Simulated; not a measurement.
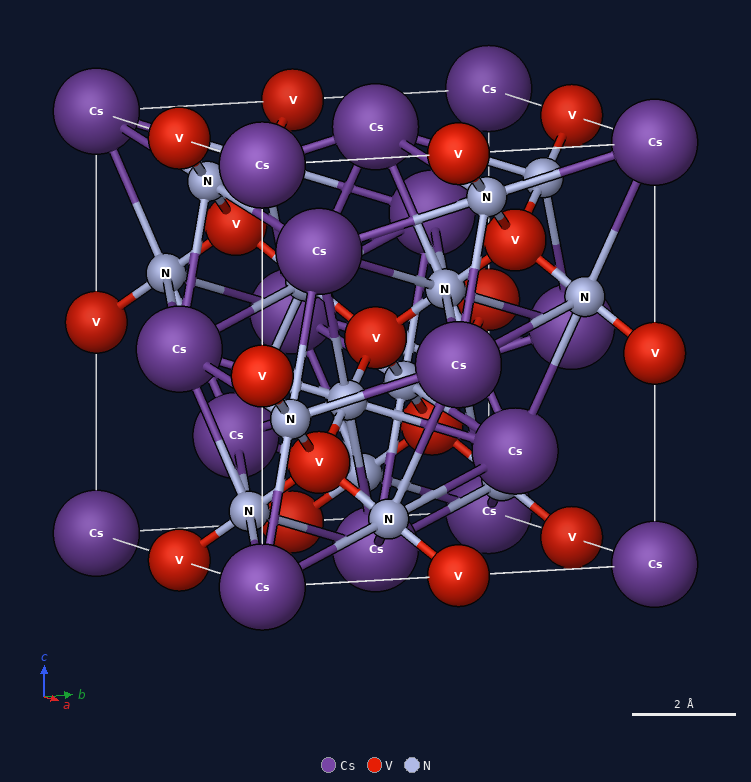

The input geometry (ball-and-stick view of the cell 4 times as large as that of the calculation, set on its symmetry axes, seen slightly off an axis). An atom can appear more than once, as a periodic image.

## Molecular dynamics, with input and output: CsVN₂ (part 1 of 2)

The run: molecular dynamics of CsVN₂ (8 atoms in the cell). Method and program: DFT, r2SCAN, plane waves, PAW, no spin polarisation.

The structure derives from a Materials Project entry. The geometry comes from this level: r2SCAN. It belongs to a series of runs on one base structure; here: nve at 600 K.

Input:
```yaml
crystal:
  lattice:
    - [0.0, 4.1582387301, 4.1582387301]
    - [4.1582387301, 0.0, 4.1582387301]
    - [4.1582387301, 4.1582387301, 0.0]
  atoms:
    - { symbol: Cs, position: [0.25, 0.25, 0.25] }
    - { symbol: Cs, position: [0.0, 0.0, 0.0] }
    - { symbol: V, position: [0.75, 0.75, 0.75] }
    - { symbol: V, position: [0.5, 0.5, 0.5] }
    - { symbol: "N", position: [0.625, 0.625, 0.625] }
    - { symbol: "N", position: [0.125, 0.625, 0.625] }
    - { symbol: "N", position: [0.625, 0.125, 0.625] }
    - { symbol: "N", position: [0.625, 0.625, 0.125] }
kpoints:
  mp_grid: { grid: [4, 4, 4] }
hamiltonian:
  xc: r2scan
scf:
  occupations: { method: fermi_dirac, width: 0.052 }
md:
  ensemble: nve
  temperature: 600
  timestep: 3.0
  n_steps: 20
  initial_velocities: maxwell_boltzmann
  seed: 2850
```

Run on 4 threads of Arm Neoverse V1, 112 GiB of memory available, shared host.

Launched with:
```bash
dft run input.yaml --threads 4 --pin off --max-ram 4608MiB --backend cpu --events-out ev --progress --plain --runs-dir out
```

What the program printed:
```
Warning: md: disabling space-group detection — thermal motion breaks the input geometry's symmetry, so no spatial operation reduces the k-mesh or symmetrises the density; time reversal is kept, so that k and −k are solved as one point where they differ and the mesh holds both, and exact exchange and, on two spinor components, a DFT+U term hold to it where the run has them: on two components no moment then forms, and a state that bears one, which a typed moment (crystal.atoms[].spin; refused beside efield: under a hybrid functional) reaches, can lie lower, under hf by electronvolts; crystal.symmetry.detect: false (a key that needs symmetry detection or time reversal refuses this as the deck is read) with time_reversal: false beside it drops time reversal too
Engine: dft, aarch64-unknown-linux-gnu
Pseudopotentials: kind: paw
Pseudopotential: Cs, paw, valence charge 9, recommended cutoff 500 eV (meta_gga), Cs.paw
Pseudopotential: V, paw, valence charge 13, recommended cutoff 500 eV (meta_gga), V.paw
Pseudopotential: N, paw, valence charge 5, recommended cutoff 500 eV (meta_gga), N.paw
Functional definition: r2SCAN
  parameter k0 = 0.174
  parameter k1 = 0.065
  parameter a1 = 4.9479
  exchange = r2scan_x(k0 = k0, k1 = k1, a1 = a1)
  correlation = r2scan_c
Crystal: 8 atoms, lattice volume = 143.800 Å³
Basis set: ecut = 500 eV, 3695 PW (Γ), exchange–correlation on 180×180×180 points (64 copies of the dense FFT grid, shifted against one another)
Bands: 40, of which v1, the nominal top of the filled ones, is band 32 counted from 1 (31 counted from 0)
Symmetry: 1 space group operations
k-points: 36 of 64 (time reversal used)
Non-local potential: Cs, projectors of the file, l = 0: 3, l = 1: 2, l = 2: 2, l = 3: 2
Non-local potential: V, projectors of the file, l = 0: 3, l = 1: 2, l = 2: 3, l = 3: 1
Non-local potential: N, projectors of the file, l = 0: 2, l = 1: 2, l = 2: 1
PAW form: soft (Blöchl's): semilocal exchange-correlation on the pseudo side does not see the compensation charge
PAW frozen core: Cs, regenerated for the run's functional (the file was generated under x = pbe(κ = 0.804, μ = 0.2195149727645171), c = pbe(β = 0.06672455060314922))
PAW frozen core: V, regenerated for the run's functional (the file was generated under x = pbe(κ = 0.804, μ = 0.2195149727645171), c = pbe(β = 0.06672455060314922))
PAW frozen core: N, regenerated for the run's functional (the file was generated under x = pbe(κ = 0.804, μ = 0.2195149727645171), c = pbe(β = 0.06672455060314922))
PAW one-centre angular grid: Cs, 302 points (default); XC on 160 Gauss nodes
PAW one-centre angular grid: V, 590 points (default); XC on 160 Gauss nodes
PAW one-centre angular grid: N, 302 points (default); XC on 160 Gauss nodes
Initial density: superposition of atomic densities (neutral atoms: chi_scale 0, normalization atom), corrected by the library's trained network
Initial wavefunctions: pseudopotential atomic-orbital guess
Functional: x = r2scan, c = r2scan; τ floored in thin density (d = 2e-4 eV/Å³)
SCF iter   1: F=—  HF=-18752.908397 eV  |F-HF|=—  |Δ(HF+E_count)|=         —  Δρ=2.59e-2  dr2=1.14e0  dr2_τ=5.02e-1  ethr=1.77e-3  ⟨swp⟩=8.4  Hψ=6721  notcnv=0
preconditioner: auto → Resta (q_TF=auto, 2.384 Å⁻¹)  ε∞=5.4  [insulator: Δε(μ)=1.192 eV  Ē_g=9.811 eV  σ=0.052 eV  W_gap=1.00  n_scr=26 (ndim 8)  ℏωp=20.5 eV  f_vac=0.000  D(μ)=0.00/eV (n_scr^D=0)  ε∞_Penn≈5.4]
SCF iter   2: F=—  HF=-18753.049982 eV  |F-HF|=—  |Δ(HF+E_count)|=   1.42e-1  Δρ=2.93e-2  dr2=1.25e0  dr2_τ=1.29e-1  ethr=1.77e-3  ⟨swp⟩=3.1  Hψ=3218  notcnv=0  defer=65
SCF iter   3: F=—  HF=-18752.896751 eV  |F-HF|=—  |Δ(HF+E_count)|=   1.53e-1  Δρ=4.02e-3  dr2=1.25e-2  dr2_τ=1.13e-3  ethr=1.77e-3  ⟨swp⟩=2.2  Hψ=2040  notcnv=0  defer=65
SCF iter   4: F=—  HF=-18752.900264 eV  |F-HF|=—  |Δ(HF+E_count)|=   3.51e-3  Δρ=4.75e-3  dr2=3.66e-2  dr2_τ=2.03e-3  ethr=1.95e-5  ⟨swp⟩=2.0  Hψ=2546  notcnv=0  defer=65
SCF iter   5: F=—  HF=-18752.895676 eV  |F-HF|=—  |Δ(HF+E_count)|=   4.59e-3  Δρ=2.96e-4  dr2=1.61e-4  dr2_τ=7.40e-6  ethr=1.95e-5  ⟨swp⟩=2.0  Hψ=2053  notcnv=0  defer=65
SCF iter   6: F=—  HF=-18752.895698 eV  |F-HF|=—  |Δ(HF+E_count)|=   2.24e-5  Δρ=3.28e-4  dr2=1.76e-4  dr2_τ=7.24e-6  ethr=2.52e-7  ⟨swp⟩=2.2  Hψ=2522  notcnv=0  defer=59
SCF iter   7: F=—  HF=-18752.895676 eV  |F-HF|=—  |Δ(HF+E_count)|=   2.21e-5  Δρ=1.49e-4  dr2=4.96e-5  dr2_τ=1.90e-6  ethr=2.52e-7  ⟨swp⟩=2.1  Hψ=1831  notcnv=0  defer=59
SCF iter   8: F=—  HF=-18752.895676 eV  |F-HF|=—  |Δ(HF+E_count)|=   2.74e-8  Δρ=7.62e-5  dr2=1.02e-5  dr2_τ=4.44e-7  ethr=7.74e-8  ⟨swp⟩=2.0  Hψ=1674  notcnv=0  defer=59
SCF iter   9: F=—  HF=-18752.895669 eV  |F-HF|=—  |Δ(HF+E_count)|=   7.05e-6  Δρ=2.79e-5  dr2=1.24e-6  dr2_τ=8.20e-8  ethr=1.60e-8  ⟨swp⟩=2.0  Hψ=1522  notcnv=0  defer=59
SCF iter  10: F=—  HF=-18752.895766 eV  |F-HF|=—  |Δ(HF+E_count)|=   9.65e-5  Δρ=8.60e-6  dr2=1.03e-7  dr2_τ=7.10e-9  ethr=1.94e-9  ⟨swp⟩=2.0  Hψ=1565  notcnv=0  defer=59
SCF iter  11: F=-18752.895766 eV  HF=-18752.895766 eV  |F-HF|=3.11e-9  |Δ(HF+E_count)|=   1.44e-8  Δρ=1.89e-6  dr2=4.83e-9  dr2_τ=2.51e-10  ethr=1.25e-11  ⟨swp⟩=3.2  Hψ=5266  notcnv=0
SCF 1 converged in 11 iterations: F = -18752.895766 eV  dr2 = 4.83e-9
  greatest PAW one-centre occupation: 1.000 electrons in one spin orbital (limit 2), on the V atom at site 3 (counted from 0), in its partial waves of l = 0
md step     0: t =     0.00 fs  T =   600.0 K  F+E_penalty+E_count = -18752.89576573 eV  E_kin = 0.542892 eV  conserved = -18752.35287374 eV  (11 SCF iters)
Initial density: handed on by an earlier stage of this run
Initial wavefunctions: those handed on with the density
iter 1 solved again at ethr=4.48e-5 eV; its pass at ethr=3.10e-3 eV (dr2=2.87e-2 eV) is discarded
SCF iter   1: F=—  HF=-18752.846383 eV  |F-HF|=—  |Δ(HF+E_count)|=         —  Δρ=3.96e-3  dr2=2.97e-2  dr2_τ=1.07e-1  ethr=4.48e-5  ⟨swp⟩=1.2  Hψ=8266  notcnv=0
automatic band count: iteration 1 solves 38 bands in place of 40: the levels show a gap, and the empty bands left out lie too high to hold charge; the band table lists the bands solved (type scf.n_extra_bands for more)
preconditioner: auto → Resta (q_TF=auto, 2.384 Å⁻¹)  ε∞=6.1  [insulator: Δε(μ)=0.722 eV  Ē_g=9.066 eV  σ=0.052 eV  W_gap=1.00  n_scr=26 (ndim 8)  ℏωp=20.5 eV  f_vac=0.000  D(μ)=0.00/eV (n_scr^D=0)  ε∞_Penn≈6.1]
SCF iter   2: F=—  HF=-18752.861458 eV  |F-HF|=—  |Δ(HF+E_count)|=   1.51e-2  Δρ=3.76e-3  dr2=2.66e-2  dr2_τ=1.32e-3  ethr=4.48e-5  ⟨swp⟩=2.3  Hψ=2304  notcnv=0
SCF iter   3: F=—  HF=-18752.858946 eV  |F-HF|=—  |Δ(HF+E_count)|=   2.51e-3  Δρ=1.50e-3  dr2=3.36e-3  dr2_τ=1.51e-4  ethr=4.15e-5  ⟨swp⟩=2.1  Hψ=1985  notcnv=0
SCF iter   4: F=—  HF=-18752.858786 eV  |F-HF|=—  |Δ(HF+E_count)|=   1.60e-4  Δρ=5.75e-4  dr2=4.48e-4  dr2_τ=5.46e-5  ethr=5.25e-6  ⟨swp⟩=2.2  Hψ=1893  notcnv=0
SCF iter   5: F=—  HF=-18752.858804 eV  |F-HF|=—  |Δ(HF+E_count)|=   1.85e-5  Δρ=3.23e-4  dr2=1.55e-4  dr2_τ=1.63e-5  ethr=7.00e-7  ⟨swp⟩=2.0  Hψ=2051  notcnv=0
SCF iter   6: F=—  HF=-18752.858795 eV  |F-HF|=—  |Δ(HF+E_count)|=   9.05e-6  Δρ=1.12e-4  dr2=1.43e-5  dr2_τ=7.40e-7  ethr=2.42e-7  ⟨swp⟩=2.0  Hψ=1550  notcnv=0
SCF iter   7: F=—  HF=-18752.858795 eV  |F-HF|=—  |Δ(HF+E_count)|=   4.91e-7  Δρ=4.55e-5  dr2=3.55e-6  dr2_τ=3.84e-7  ethr=2.23e-8  ⟨swp⟩=2.0  Hψ=2131  notcnv=0
SCF iter   8: F=—  HF=-18752.858890 eV  |F-HF|=—  |Δ(HF+E_count)|=   9.56e-5  Δρ=1.26e-5  dr2=2.17e-7  dr2_τ=9.79e-9  ethr=5.54e-9  ⟨swp⟩=2.0  Hψ=2036  notcnv=0
SCF iter   9: F=—  HF=-18752.858891 eV  |F-HF|=—  |Δ(HF+E_count)|=   6.62e-8  Δρ=5.88e-6  dr2=6.18e-8  dr2_τ=7.99e-9  ethr=3.39e-10  ⟨swp⟩=2.0  Hψ=2224  notcnv=0
SCF iter  10: F=-18752.858891 eV  HF=-18752.858891 eV  |F-HF|=2.47e-9  |Δ(HF+E_count)|=   3.84e-9  Δρ=1.85e-6  dr2=5.92e-9  dr2_τ=8.65e-10  ethr=1.25e-11  ⟨swp⟩=3.0  Hψ=5622  notcnv=0
SCF 2 converged in 10 iterations: F = -18752.858891 eV  dr2 = 5.92e-9
md step     1: t =     3.00 fs  T =   560.8 K  F+E_penalty+E_count = -18752.85889052 eV  E_kin = 0.507414 eV  conserved = -18752.35147668 eV  (10 SCF iters)
[... from here on the SCF iterations and repeated set-up lines of each step are left out, up to the last step ...]
SCF 3 converged in 10 iterations: F = -18752.771638 eV  dr2 = 2.18e-9
md step     2: t =     6.00 fs  T =   468.0 K  F+E_penalty+E_count = -18752.77163794 eV  E_kin = 0.423459 eV  conserved = -18752.34817891 eV  (10 SCF iters)
SCF 4 converged in 10 iterations: F = -18752.684073 eV  dr2 = 2.95e-9
md step     3: t =     9.00 fs  T =   373.3 K  F+E_penalty+E_count = -18752.68407339 eV  E_kin = 0.337744 eV  conserved = -18752.34632982 eV  (10 SCF iters)
SCF 5 converged in 10 iterations: F = -18752.624658 eV  dr2 = 1.67e-9
md step     4: t =    12.00 fs  T =   306.6 K  F+E_penalty+E_count = -18752.62465794 eV  E_kin = 0.277402 eV  conserved = -18752.34725567 eV  (10 SCF iters)
SCF 6 converged in 7 iterations: F = -18752.581311 eV  dr2 = 1.12e-9
md step     5: t =    15.00 fs  T =   257.2 K  F+E_penalty+E_count = -18752.58131146 eV  E_kin = 0.232749 eV  conserved = -18752.34856229 eV  (7 SCF iters)
SCF 7 converged in 7 iterations: F = -18752.536212 eV  dr2 = 5.38e-9
md step     6: t =    18.00 fs  T =   208.6 K  F+E_penalty+E_count = -18752.53621152 eV  E_kin = 0.188712 eV  conserved = -18752.34749934 eV  (7 SCF iters)
SCF 8 converged in 5 iterations: F = -18752.505320 eV  dr2 = 6.42e-9
md step     7: t =    21.00 fs  T =   177.3 K  F+E_penalty+E_count = -18752.50532035 eV  E_kin = 0.160399 eV  conserved = -18752.34492107 eV  (5 SCF iters)
SCF 9 converged in 5 iterations: F = -18752.525846 eV  dr2 = 2.15e-9
md step     8: t =    24.00 fs  T =   200.6 K  F+E_penalty+E_count = -18752.52584614 eV  E_kin = 0.181550 eV  conserved = -18752.34429590 eV  (5 SCF iters)
SCF 10 converged in 7 iterations: F = -18752.605915 eV  dr2 = 1.67e-9
md step     9: t =    27.00 fs  T =   286.0 K  F+E_penalty+E_count = -18752.60591507 eV  E_kin = 0.258766 eV  conserved = -18752.34714892 eV  (7 SCF iters)
SCF 11 converged in 10 iterations: F = -18752.702526 eV  dr2 = 2.05e-9
md step    10: t =    30.00 fs  T =   388.5 K  F+E_penalty+E_count = -18752.70252625 eV  E_kin = 0.351530 eV  conserved = -18752.35099629 eV  (10 SCF iters)
SCF 12 converged in 7 iterations: F = -18752.758320 eV  dr2 = 7.16e-9
md step    11: t =    33.00 fs  T =   448.8 K  F+E_penalty+E_count = -18752.75832021 eV  E_kin = 0.406128 eV  conserved = -18752.35219183 eV  (7 SCF iters)
SCF 13 converged in 6 iterations: F = -18752.755728 eV  dr2 = 7.69e-9
md step    12: t =    36.00 fs  T =   448.4 K  F+E_penalty+E_count = -18752.75572799 eV  E_kin = 0.405747 eV  conserved = -18752.34998109 eV  (6 SCF iters)
SCF 14 converged in 6 iterations: F = -18752.727597 eV  dr2 = 2.72e-9
md step    13: t =    39.00 fs  T =   420.2 K  F+E_penalty+E_count = -18752.72759690 eV  E_kin = 0.380169 eV  conserved = -18752.34742743 eV  (6 SCF iters)
SCF 15 converged in 6 iterations: F = -18752.711264 eV  dr2 = 8.92e-10
md step    14: t =    42.00 fs  T =   401.6 K  F+E_penalty+E_count = -18752.71126355 eV  E_kin = 0.363344 eV  conserved = -18752.34791972 eV  (6 SCF iters)
SCF 16 converged in 6 iterations: F = -18752.699721 eV  dr2 = 1.90e-9
md step    15: t =    45.00 fs  T =   385.8 K  F+E_penalty+E_count = -18752.69972071 eV  E_kin = 0.349113 eV  conserved = -18752.35060800 eV  (6 SCF iters)
SCF 17 converged in 6 iterations: F = -18752.654986 eV  dr2 = 2.53e-9
md step    16: t =    48.00 fs  T =   335.7 K  F+E_penalty+E_count = -18752.65498551 eV  E_kin = 0.303779 eV  conserved = -18752.35120663 eV  (6 SCF iters)
SCF 18 converged in 7 iterations: F = -18752.569715 eV  dr2 = 3.10e-9
md step    17: t =    51.00 fs  T =   245.0 K  F+E_penalty+E_count = -18752.56971500 eV  E_kin = 0.221703 eV  conserved = -18752.34801189 eV  (7 SCF iters)
SCF 19 converged in 6 iterations: F = -18752.491195 eV  dr2 = 1.39e-9
md step    18: t =    54.00 fs  T =   162.1 K  F+E_penalty+E_count = -18752.49119505 eV  E_kin = 0.146661 eV  conserved = -18752.34453378 eV  (6 SCF iters)
SCF 20 converged in 6 iterations: F = -18752.470535 eV  dr2 = 2.80e-9
md step    19: t =    57.00 fs  T =   138.9 K  F+E_penalty+E_count = -18752.47053471 eV  E_kin = 0.125708 eV  conserved = -18752.34482710 eV  (6 SCF iters)
iter 1 solved again at ethr=2.12e-5 eV; its pass at ethr=3.10e-3 eV (dr2=1.36e-2 eV) is discarded
SCF iter   1: F=—  HF=-18752.498477 eV  |F-HF|=—  |Δ(HF+E_count)|=         —  Δρ=2.81e-3  dr2=1.55e-2  dr2_τ=3.26e-2  ethr=2.12e-5  ⟨swp⟩=1.2  Hψ=7851  notcnv=0
automatic band count: iteration 1 solves 39 bands in place of 40: the levels show a gap, and the empty bands left out lie too high to hold charge; the band table lists the bands solved (type scf.n_extra_bands for more)
preconditioner: auto → Resta (q_TF=auto, 2.384 Å⁻¹)  ε∞=5.9  [insulator: Δε(μ)=0.727 eV  Ē_g=9.252 eV  σ=0.052 eV  W_gap=1.00  n_scr=26 (ndim 8)  ℏωp=20.5 eV  f_vac=0.000  D(μ)=0.00/eV (n_scr^D=0)  ε∞_Penn≈5.9]
SCF iter   2: F=—  HF=-18752.505107 eV  |F-HF|=—  |Δ(HF+E_count)|=   6.63e-3  Δρ=2.65e-3  dr2=1.34e-2  dr2_τ=6.54e-4  ethr=2.12e-5  ⟨swp⟩=2.1  Hψ=2811  notcnv=0
SCF iter   3: F=—  HF=-18752.503785 eV  |F-HF|=—  |Δ(HF+E_count)|=   1.32e-3  Δρ=9.90e-4  dr2=1.76e-3  dr2_τ=6.19e-5  ethr=2.10e-5  ⟨swp⟩=2.0  Hψ=2078  notcnv=0
SCF iter   4: F=—  HF=-18752.503613 eV  |F-HF|=—  |Δ(HF+E_count)|=   1.72e-4  Δρ=3.78e-4  dr2=1.99e-4  dr2_τ=1.88e-5  ethr=2.75e-6  ⟨swp⟩=2.5  Hψ=2015  notcnv=0
SCF iter   5: F=—  HF=-18752.503614 eV  |F-HF|=—  |Δ(HF+E_count)|=   1.14e-6  Δρ=2.13e-4  dr2=6.22e-5  dr2_τ=6.42e-6  ethr=3.12e-7  ⟨swp⟩=2.0  Hψ=2069  notcnv=0
SCF iter   6: F=—  HF=-18752.503609 eV  |F-HF|=—  |Δ(HF+E_count)|=   5.49e-6  Δρ=8.39e-5  dr2=5.81e-6  dr2_τ=4.97e-7  ethr=9.71e-8  ⟨swp⟩=2.0  Hψ=1561  notcnv=0
SCF iter   7: F=—  HF=-18752.503702 eV  |F-HF|=—  |Δ(HF+E_count)|=   9.35e-5  Δρ=2.46e-5  dr2=9.05e-7  dr2_τ=1.19e-7  ethr=9.09e-9  ⟨swp⟩=2.0  Hψ=1999  notcnv=0
SCF iter   8: F=—  HF=-18752.503703 eV  |F-HF|=—  |Δ(HF+E_count)|=   1.56e-7  Δρ=7.86e-6  dr2=6.76e-8  dr2_τ=4.08e-9  ethr=1.41e-9  ⟨swp⟩=2.0  Hψ=2158  notcnv=0
SCF iter   9: F=—  HF=-18752.503703 eV  |F-HF|=—  |Δ(HF+E_count)|=   5.04e-8  Δρ=3.46e-6  dr2=2.43e-8  dr2_τ=2.85e-9  ethr=1.06e-10  ⟨swp⟩=2.0  Hψ=2264  notcnv=0
SCF iter  10: F=-18752.503703 eV  HF=-18752.503703 eV  |F-HF|=4.22e-10  |Δ(HF+E_count)|=   1.68e-9  Δρ=9.58e-7  dr2=1.53e-9  dr2_τ=2.31e-10  ethr=1.25e-11  ⟨swp⟩=3.0  Hψ=5324  notcnv=0
SCF 21 converged in 10 iterations: F = -18752.503703 eV  dr2 = 1.53e-9
md step    20: t =    60.00 fs  T =   171.8 K  F+E_penalty+E_count = -18752.50370263 eV  E_kin = 0.155472 eV  conserved = -18752.34823021 eV  (10 SCF iters)
iter 1 solved again at ethr=2.39e-12 eV; its pass at ethr=3.10e-3 eV (dr2=1.53e-9 eV) is discarded
SCF iter   1: F=—  HF=-18752.503703 eV  |F-HF|=—  |Δ(HF+E_count)|=         —  Δρ=9.59e-7  dr2=1.53e-9  dr2_τ=2.32e-10  ethr=2.39e-12  ⟨swp⟩=2.5  Hψ=7298  notcnv=0
preconditioner: auto → Resta (q_TF=auto, 2.384 Å⁻¹)  ε∞=5.7  [insulator: Δε(μ)=0.715 eV  Ē_g=9.489 eV  σ=0.052 eV  W_gap=1.00  n_scr=26 (ndim 8)  ℏωp=20.5 eV  f_vac=0.000  D(μ)=0.00/eV (n_scr^D=0)  ε∞_Penn≈5.7]
SCF iter   2: F=-18752.503703 eV  HF=-18752.503703 eV  |F-HF|=1.09e-10  |Δ(HF+E_count)|=  1.06e-10  Δρ=5.21e-7  dr2=5.78e-10  dr2_τ=5.44e-11  ethr=2.39e-12  ⟨swp⟩=4.0  Hψ=3869  notcnv=0
SCF 22 converged in 2 iterations: F = -18752.503703 eV  dr2 = 5.78e-10
```

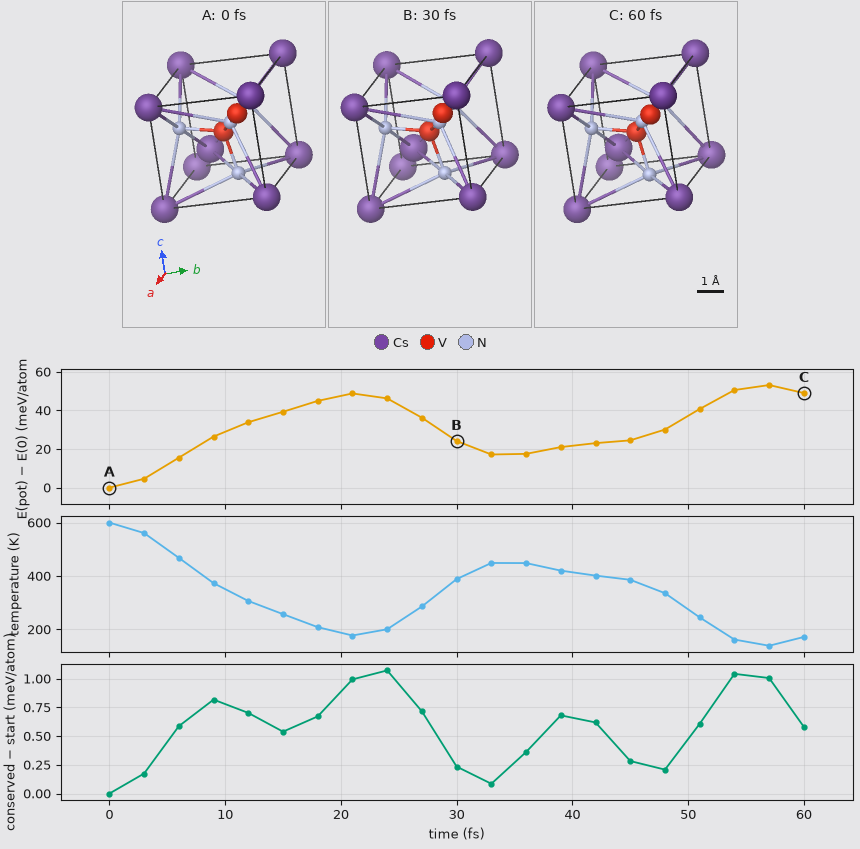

Frames of the molecular dynamics (ball-and-stick, reduced simulation cell, seen slightly off an axis) above the curves, on which the letters mark them. The trajectory kept here has 21 frames over 60 fs. The temperature starts at 600 K, ranges from 139 to 600 K and averages 322 K over the second half. The potential energy ends 49.0 meV/atom above its first value. The conserved quantity stays within 1.1 meV/atom. With the common drift removed, the root-mean-square displacement is 0.12 Å.

```
SCF converged after 2 iterations
Free energy (F): -18752.503703 eV
Harris-Foulkes:  -18752.503703 eV  (|F-HF|=1.09e-10)
Internal energy: -18752.503648 eV  (E = F + TS)
E sigma→0 (E₀):  -18752.503675 eV
Entropy (-TS):   -0.000054 eV (-0.007 meV/atom)
Fermi energy:    8.733888 eV
--- Per-component energies (eV) ---
  E_band       = -586.342159
  E_kinetic    = 1479.443157
  E_local      = -4916.329110  (includes V_loc(G=0)·N_el)
  E_nonlocal   = 139.781284
  E_hartree    = 2077.945685
  E_xc         = -818.845788
  E_vxc        = -985.433122  (∫ρ·V_xc dr)
  E_paw        = -12938.465323  (= ΣΔE_a)
  E_vpaw       = -517.739369  (= ΣTr[D̂ρ^β])
  E_aug_tail   = 0.000436  (compensation charges beyond the density's cutoff)
  E_vtau       = 58.043335  (kinetic-family band-sum trace: ∫τ·v_τ [+ j·A + Jᵃ·Aᵃ] dr)
  E_ewald      = -3775.483928
  E_core_change = -0.550062  (= ΣΔE_core)
  E_smearing   = -0.000054  (= −TS)
  E_closure    = -0.000000  (closes the sum)
  Σ components = -18752.503703   (vs F -18752.503703, Δ=0.00e0)
--- Forces (eV/Å), atoms counted from 1 ---
  atom   1  Cs     0.04488464    -0.84141833     0.04821918
  atom   2  Cs     0.06753122     0.43509181     0.16368958
  atom   3  V      1.24965087     1.95613813     0.57197344
  atom   4  V     -0.53581254     0.18636250    -0.28062815
  atom   5  N     -0.19366744    -0.99480300    -0.07556785
  atom   6  N     -1.19224311     0.48276132     0.69556004
  atom   7  N     -0.07518192    -1.17663582    -0.40779732
  atom   8  N      0.63482605    -0.04748976    -0.71546024
  max |Σ_I F_I| component: 1.22e-5 eV/Å
--- MD trajectory: 20 steps, t = 0.0 → 60.0 fs ---
  final state: T = 171.8 K   F+E_penalty+E_count = -18752.50370263 eV   E_kin = 0.155472 eV
  conserved energy: peak-to-peak 8.578e-3 eV (1.072e-3 eV/atom) over 60.0 fs
```

The r2SCAN dynamics run behind this (8 atoms in its input) took 3.8 min on 4 threads of Arm Neoverse V1. The machine was shared with other jobs. The program was a development build.
